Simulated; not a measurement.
# Refractive index and extinction of SnSe₂

SnSe₂ (space group P3̄m1, No. 164), a = 3.811 Å and c = 6.136 Å. The response was computed with PBE, from independent transitions between the bands, on a mesh of 9 × 9 × 5 k-points, with Gaussian lines of 0.17 eV full width. The curves follow from the dielectric function for the field along the optic axis.

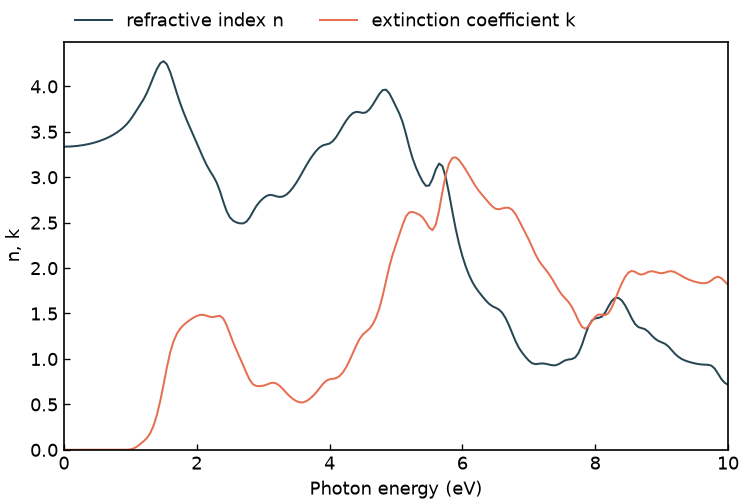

n is largest at 1.5 eV, with 4.28. k, which sets how fast the wave dies away, is largest at 5.9 eV (3.22).

Weak waves in the curves can still stem from the k-mesh. Excitons are missing, so measured absorption is stronger near its onset. Local fields are left out too. The smallest gap of all, 0.81 eV on the mesh, is indirect; the weak absorption that sets in there needs phonons and is missing here. PBE as a rule gives too small gaps, so direct absorption probably starts at a higher energy in the real crystal. Spin–orbit coupling, sizeable for Sn, isn't included.

The run (SCF and optical response, PBE, SnSe2, 3 atoms, k-mesh 7×7×4, cutoff 420 eV, dense mesh 9×9×5) took 81 s on 4 threads of Arm Neoverse V2, shared host.
